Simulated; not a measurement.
# Relaxation around Cl on the O site in In₂O₃

Cl on the O site in In₂O₃, a crystal with space group R3̄c: charge state −1, in a supercell of 80 atoms. The atoms were relaxed with r²SCAN.

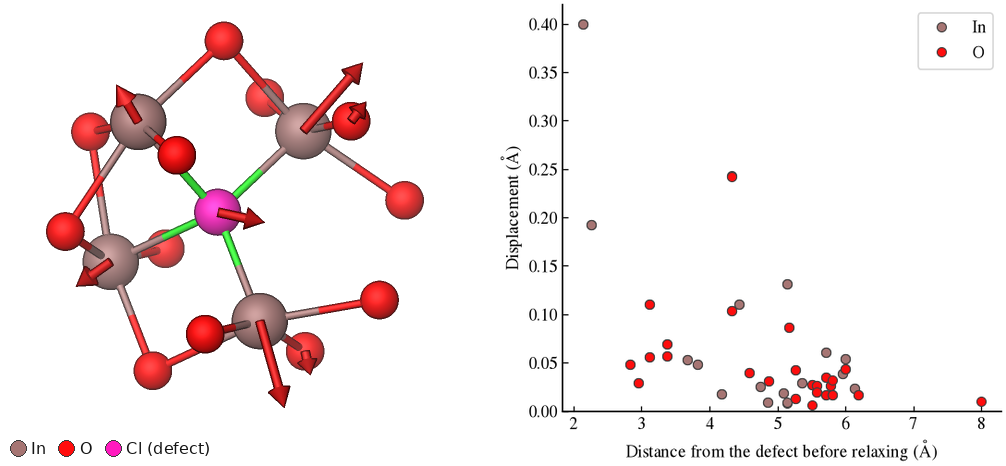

Left: the surroundings of the defect before relaxing, with arrows 4 times as long as the displacements. Right: how far each other atom moves.

The nearest neighbours of the Cl atom are four In. Their distance from it grows from 2.19 to 2.51 Å on average. Cl itself leaves the site's centre by 0.21 Å. The largest displacement of another atom is 0.40 Å; beyond 5.5 Å, half the shortest distance between a defect and its periodic image, no atom moves by more than 0.07 Å.

Run time: 4.1 min on 4 threads of Arm Neoverse V2, shared host (relaxation of atoms, r2SCAN, In32ClO47, 80 atoms, charge -1, k-mesh 1×1×1, cutoff 500 eV).
